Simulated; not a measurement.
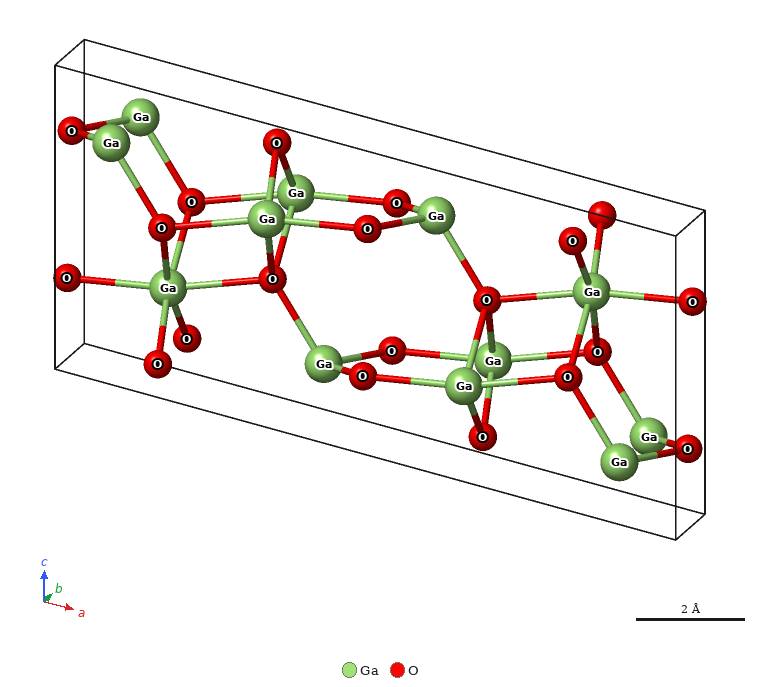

Figure 1. The input geometry (ball-and-stick view of the cell 2 times as large as that of the calculation, set on its symmetry axes, seen slightly off an axis). An atom can appear more than once, as a periodic image. Near neighbours in the periodic cell (some may lie outside the picture): Ga has 4 O at 1.82 to 1.85 Å; Ga has 6 O at 1.92 to 2.05 Å; O has 3 Ga at 1.82 to 1.93 Å; O has 4 Ga at 1.85 to 2.05 Å.

**Field-gradient calculation, with input and output: Ga2O3**

The run: field-gradient calculation of Ga2O3 (10 atoms in the cell). Method and program: DFT LDA, scalar-relativistic, plane waves, PAW, no spin polarisation.

The structure derives from an entry of the Crystallography Open Database. It belongs to a series of runs on one base structure; here: field gradients and polarisation.

Input:
```yaml
crystal:
  lattice:
    - [6.067263822, -1.5078997263, 0.0056466811]
    - [6.067263822, 1.5078997263, 0.0056466811]
    - [-1.371765085, 0.0, 5.5850441298]
  atoms:
    - { symbol: Ga, position: [0.0906930981, 0.0906930981, 0.7950576787] }
    - { symbol: Ga, position: [0.9093069019, 0.9093069019, 0.2049423213] }
    - { symbol: Ga, position: [0.6588909756, 0.6588909756, 0.3142962757] }
    - { symbol: Ga, position: [0.3411090244, 0.3411090244, 0.6857037243] }
    - { symbol: O, position: [0.1656976276, 0.1656976276, 0.1093469611] }
    - { symbol: O, position: [0.8343023724, 0.8343023724, 0.8906530389] }
    - { symbol: O, position: [0.1730768557, 0.1730768557, 0.5621921834] }
    - { symbol: O, position: [0.8269231443, 0.8269231443, 0.4378078166] }
    - { symbol: O, position: [0.4964289188, 0.4964289188, 0.2557875169] }
    - { symbol: O, position: [0.5035710812, 0.5035710812, 0.7442124831] }
basis:
  ecutwfc: 420
kpoints:
  mp_grid: { grid: [10, 10, 6] }
hamiltonian:
  xc: lda
scf:
  occupations: { method: fixed }
output:
  forces: true
  stress: true
  eigenvalues: true
  efg: {}
checkpoint:
  read: start.run
  write: ck
  compress: false
  write_wavefunctions: false
  write_every: 100000
```

Hardware: 2 threads of AMD EPYC (Zen 5), 32 GiB of memory available, shared host.

Command:
```bash
dft run input.yaml --threads 2 --pin off --max-ram 6144MiB --backend cpu --events-out ev --progress --plain --runs-dir out
```

What the program printed:
```
basis.fft_grid_basis auto: the FFT boxes are laid along the combinations [[1, -1, 0], [0, 1, 0], [0, 0, 1]] of the cell's own vectors, 3.016, 6.252 and 5.751 Å long. The dense box has 24×45×40 points. Along the cell's own vectors, as sized, it would have 45×45×40, 1.88 times as many. Of the 4 symmetry operations that the crystal satisfies within crystal.symmetry.tolerance (time reversal apart; of a slab, those that keep its plane) the dense box along the cell's own vectors carries 4, and the one as laid loses 2 of those. basis.fft_grid_basis: typed keeps the cell's own vectors: state it where this run's energies or levels are differenced outside the engine with another run's, or held beside a run that keeps those vectors.
Engine: dft, x86_64-unknown-linux-gnu
Pseudopotentials: kind: paw
Pseudopotential: Ga, paw, valence charge 13, recommended cutoff 420 eV (normal), Ga.paw
Pseudopotential: O, paw, valence charge 6, recommended cutoff 420 eV (normal), O.paw
Functional definition: SPW92
  exchange = slater_x
  correlation = pw_c
Crystal: 10 atoms, lattice volume = 102.217 Å³
Basis set: ecut = 420 eV, 1991 PW (Γ), FFT grids on a1−a2, a2, a3
Bands: 54, of which v1, the nominal top of the filled ones, is band 44 counted from 1 (43 counted from 0)
Symmetry: 4 space group operations
Space group: C2/m (ITA 12), of the structure as read, at distance tolerance 4.7e-5 Å
k-points: 172 of 600
Non-local potential: Ga, projectors of the file, l = 0: 2, l = 1: 2, l = 2: 3, l = 3: 1
Non-local potential: O, projectors of the file, l = 0: 2, l = 1: 2, l = 2: 1
PAW form: soft (Blöchl's): semilocal exchange-correlation on the pseudo side does not see the compensation charge
PAW frozen core: Ga, regenerated for the run's functional, and the local potential with it (the file was generated under x = pbe(κ = 0.804, μ = 0.2195149727645171), c = pbe(β = 0.06672455060314922))
PAW frozen core: O, regenerated for the run's functional, and the local potential with it (the file was generated under x = pbe(κ = 0.804, μ = 0.2195149727645171), c = pbe(β = 0.06672455060314922))
PAW one-centre angular grid: Ga, 590 points (default); XC on 64 Gauss nodes
PAW one-centre angular grid: O, 110 points (default); XC on 64 Gauss nodes
Initial density: read from a saved state, or passed on in memory by an earlier SCF of this step, an earlier step, the calling program or the single point that the run made first
Initial wavefunctions: pseudopotential atomic-orbital guess
Functional: x = slater, c = lda
iter 1 solved again at ethr=2.92e-8 eV; its pass at ethr=3.10e-3 eV (dr2=2.57e-5 eV) is discarded
SCF iter   1: F=—  HF=-18163.903821 eV  |F-HF|=—  |Δ(HF+E_count)|=         —  Δρ=2.82e-7  dr2=7.12e-11  ethr=2.92e-8  ⟨swp⟩=3.4  Hψ=54320  notcnv=0  defer=1371
eigensolver tolerance schedule: the retry pair's looser diagonalisation over-reported the residual by 361006.73 of it (diagonalisation noise at an unbounded share of the residual, at the tolerance the schedule requests for it); recorded, not acted on — ethr = c·dr2/N_el stays at c = 1.0e-1
preconditioner: auto → Resta (q_TF=auto, 2.661 Å⁻¹)  ε∞=4.7  [insulator: Δε(μ)=2.499 eV  Ē_g=17.821 eV  n_scr=34 (ndim 8)  ℏωp=34.5 eV  f_vac=0.007  ε∞_Penn≈4.7]
SCF iter   2: F=-18163.903821 eV  HF=-18163.903821 eV  |F-HF|=7.28e-12  |Δ(HF+E_count)|=   1.65e-8  Δρ=1.21e-7  dr2=1.13e-11  ethr=1.00e-12  ⟨swp⟩=10.8  Hψ=44781  notcnv=0
SCF 1 converged in 2 iterations: F = -18163.903821 eV  dr2 = 1.13e-11
  greatest PAW one-centre occupation: 0.998 electrons in one spin orbital (limit 2), on the Ga atom at site 3 (counted from 0), in its partial waves of l = 2
SCF converged after 2 iterations
Free energy (F): -18163.903821 eV
Harris-Foulkes:  -18163.903821 eV  (|F-HF|=7.28e-12)
Internal energy: -18163.903821 eV  (E = F + TS)
E sigma→0 (E₀):  -18163.903821 eV
Fermi energy:    8.149602 eV
--- Per-component energies (eV) ---
  E_band       = -100.536266
  E_kinetic    = 1518.117411
  E_local      = -9009.798670  (includes V_loc(G=0)·N_el)
  E_nonlocal   = 2040.473671
  E_hartree    = 4039.495849
  E_xc         = -705.101572
  E_vxc        = -788.629832  (∫ρ·V_xc dr)
  E_paw        = -8572.141515  (= ΣΔE_a)
  E_vpaw       = -1939.705003  (= ΣTr[D̂ρ^β])
  E_aug_tail   = 0.014608  (compensation charges beyond the density's cutoff)
  E_ewald      = -7482.459052
  E_core_change = 7.495449  (= ΣΔE_core)
  E_smearing   = -0.000000  (= −TS)
  E_closure    = 0.000000  (closes the sum)
  Σ components = -18163.903821   (vs F -18163.903821, Δ=0.00e0)
--- Forces (eV/Å), atoms counted from 1 ---
  atom   1  Ga     0.00031096     0.00000000     0.00003676
  atom   2  Ga    -0.00031096    -0.00000000    -0.00003676
  atom   3  Ga    -0.00004786     0.00000000     0.00008309
  atom   4  Ga     0.00004786    -0.00000000    -0.00008309
  atom   5  O      0.00004927    -0.00000000    -0.00021330
  atom   6  O     -0.00004927     0.00000000     0.00021330
  atom   7  O     -0.00013134     0.00000000     0.00003148
  atom   8  O      0.00013134    -0.00000000    -0.00003148
  atom   9  O      0.00014845     0.00000000    -0.00003541
  atom  10  O     -0.00014845    -0.00000000     0.00003541
  max |Σ_I F_I| component: 2.71e-20 eV/Å
--- Stress (GPa, compression-positive) ---
       -0.005411       0.000000      -0.000430
        0.000000      -0.003715      -0.000000
       -0.000430      -0.000000      -0.004944
  P = ⅓ Tr σ = -0.0047 GPa (-0.047 kbar)
--- PAW observables at the nuclei: V_zz in 10²¹ V/m², potentials from the cell's mean, atoms counted from 1 ---
  atom   1  Ga V_zz =    +3.654668   η = 0.9975   by run symmetry: allowed
            electrostatic potential = -4133.790121 V   contact ρ = none
  atom   2  Ga V_zz =    +3.654668   η = 0.9975   by run symmetry: allowed
            electrostatic potential = -4133.790121 V   contact ρ = none
  atom   3  Ga V_zz =    +2.698244   η = 0.0885   by run symmetry: allowed
            electrostatic potential = -4133.833996 V   contact ρ = none
  atom   4  Ga V_zz =    +2.698244   η = 0.0885   by run symmetry: allowed
            electrostatic potential = -4133.833996 V   contact ρ = none
  atom   5  O  V_zz =    -8.286012   η = 0.4074   by run symmetry: allowed
            electrostatic potential = -625.317122 V   contact ρ = none
  atom   6  O  V_zz =    -8.286012   η = 0.4074   by run symmetry: allowed
            electrostatic potential = -625.317122 V   contact ρ = none
  atom   7  O  V_zz =    +3.878475   η = 0.0285   by run symmetry: allowed
            electrostatic potential = -624.924370 V   contact ρ = none
  atom   8  O  V_zz =    +3.878475   η = 0.0285   by run symmetry: allowed
            electrostatic potential = -624.924370 V   contact ρ = none
  atom   9  O  V_zz =   -10.878003   η = 0.0425   by run symmetry: allowed
            electrostatic potential = -625.075156 V   contact ρ = none
  atom  10  O  V_zz =   -10.878003   η = 0.0425   by run symmetry: allowed
            electrostatic potential = -625.075156 V   contact ρ = none
--- Band table (eV; the first three rows and the last of 172) ---
  k-point 0: bands = ["-10.7633", "-9.4828", "-9.4692", "-9.3670", "-8.8376", "-8.8375", "-4.8920", "-4.8541", "-4.8480", "-4.8025", "-4.6580", "-4.6433", "-4.6426", "-4.6276", "-4.5739", "-4.4369", "-4.4253", "-4.4240", "-4.3774", "-4.3592", "-4.3378", "-4.3372", "-4.2757", "-4.1798", "-4.0067", "-3.9697", "0.9224", "2.0308", "3.2961", "3.8071", "4.4813", "5.3979", "5.4522", "5.8518", "6.0963", "6.2130", "6.4313", "6.5108", "7.1638", "7.4532", "7.4587", "7.6382", "7.8503", "8.1314", "10.6483", "13.8369", "14.7961", "14.9581", "15.8684", "16.8839", "17.5384", "17.5387", "19.2864", "20.4303"]
  k-point 1: bands = ["-10.7096", "-9.6038", "-9.4686", "-9.3115", "-8.8971", "-8.7897", "-4.8831", "-4.8551", "-4.8488", "-4.8012", "-4.7198", "-4.6574", "-4.6338", "-4.6149", "-4.5617", "-4.4492", "-4.4372", "-4.4227", "-4.4038", "-4.3445", "-4.3366", "-4.3295", "-4.2747", "-4.1575", "-4.0990", "-3.8266", "1.0509", "2.1636", "3.1358", "3.8516", "4.5371", "5.3725", "5.5928", "5.8180", "6.0369", "6.1423", "6.3261", "6.4965", "7.0159", "7.4660", "7.4718", "7.5313", "7.7864", "7.9061", "11.1215", "13.9746", "14.7831", "14.9777", "15.7278", "16.9049", "17.2179", "17.8680", "19.5364", "20.6033"]
  k-point 2: bands = ["-10.5702", "-9.8204", "-9.4804", "-9.2358", "-8.9403", "-8.7780", "-4.8619", "-4.8566", "-4.8508", "-4.7941", "-4.7912", "-4.7131", "-4.6104", "-4.5823", "-4.5598", "-4.4779", "-4.4682", "-4.4254", "-4.4092", "-4.3601", "-4.3344", "-4.2998", "-4.2730", "-4.1637", "-4.1129", "-3.6863", "1.4249", "2.4000", "2.8198", "3.8163", "4.7585", "5.4307", "5.4686", "5.8158", "6.0016", "6.0904", "6.1884", "6.5254", "6.7382", "6.9594", "7.4821", "7.5253", "7.6185", "7.8575", "12.0642", "13.8642", "14.7690", "15.1414", "15.7673", "16.2892", "17.6658", "18.0028", "19.8755", "20.1307"]
  k-point 171: bands = ["-10.3259", "-9.8544", "-9.6644", "-9.3391", "-9.0037", "-8.7207", "-4.8683", "-4.8625", "-4.8604", "-4.8404", "-4.7942", "-4.7927", "-4.6455", "-4.5854", "-4.5837", "-4.5558", "-4.4970", "-4.4898", "-4.4052", "-4.4024", "-4.3314", "-4.3208", "-4.2703", "-4.2376", "-3.6630", "-3.4503", "2.2643", "2.5780", "2.8040", "3.3650", "4.3682", "4.8575", "5.0682", "5.3505", "5.6555", "5.8833", "6.2745", "6.8521", "7.2508", "7.4177", "7.4744", "7.5340", "7.5378", "8.1340", "13.4208", "13.4953", "14.4663", "14.7462", "15.0469", "15.6170", "17.8323", "18.3181", "19.8352", "20.1967"]
```

Summary:

- outcome: converged
- space group (tolerance 0.01 Å): C2/m (12)
- electrons treated: 88
- free energy: −18163.9038 eV
- Fermi energy: 8.150 eV
- gap on the k-point mesh: 2.50 eV
- pressure: 0.00 GPa
- field gradient V_zz (10²¹ V/m²): Ga 3.65, Ga 3.65, Ga 2.70, Ga 2.70, O −8.29, O −8.29, O 3.88, O 3.88 (the first 8 of 10 sites)
- largest force (length of the vector): under 0.001 eV/Å
- wall time: 5.7 s (CPU time 11 s)
- peak memory: 0.88 GiB
